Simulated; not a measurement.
# Optical absorption of HfO₂ by r²SCAN, PBE and LDA

HfO₂ in the monoclinic space group P2₁/c, with a = 5.118 Å, b = 5.186 Å, c = 5.284 Å and β = 99.4°. The same cell was run with r²SCAN, PBE and LDA on 4 × 4 × 4 k-points, from independent transitions between the bands. The plot shows ε₂ for a field along x.

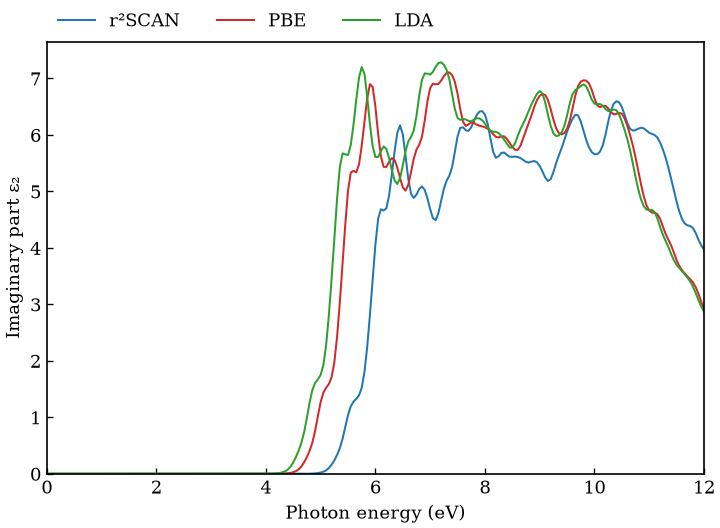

| functional | smallest vertical gap (eV) | ε∞, field along x |
| --- | --- | --- |
| r²SCAN | 4.75 | 4.69 |
| PBE | 4.25 | 5.14 |
| LDA | 4.06 | 5.33 |

r²SCAN opens the widest vertical gap, 4.75 eV, 0.69 eV more than LDA, and has the lowest ε∞. Moved up by 0.70 eV, the curve of LDA stays within 15 % of the tallest peak from that of r²SCAN. Small bumps can be left over from the k-mesh. Excitons are missing, so measured absorption is stronger near its onset. Local fields are left out. All of these functionals as a rule give too small a gap. Spin–orbit coupling, sizeable for Hf, isn't included.

Values given without a source come from calculations.

What the underlying runs cost (SCF and optical response, HfO2, 12 atoms, k-mesh 4×4×4, dense mesh 4×4×4), all on 8 threads of Arm Neoverse V1, shared host:

| level | cutoff | wall time |
| --- | --- | --- |
| PBE | 420 eV | 78 s |
| r2SCAN | 500 eV | 1.9 min |
| LDA | 420 eV | 78 s |
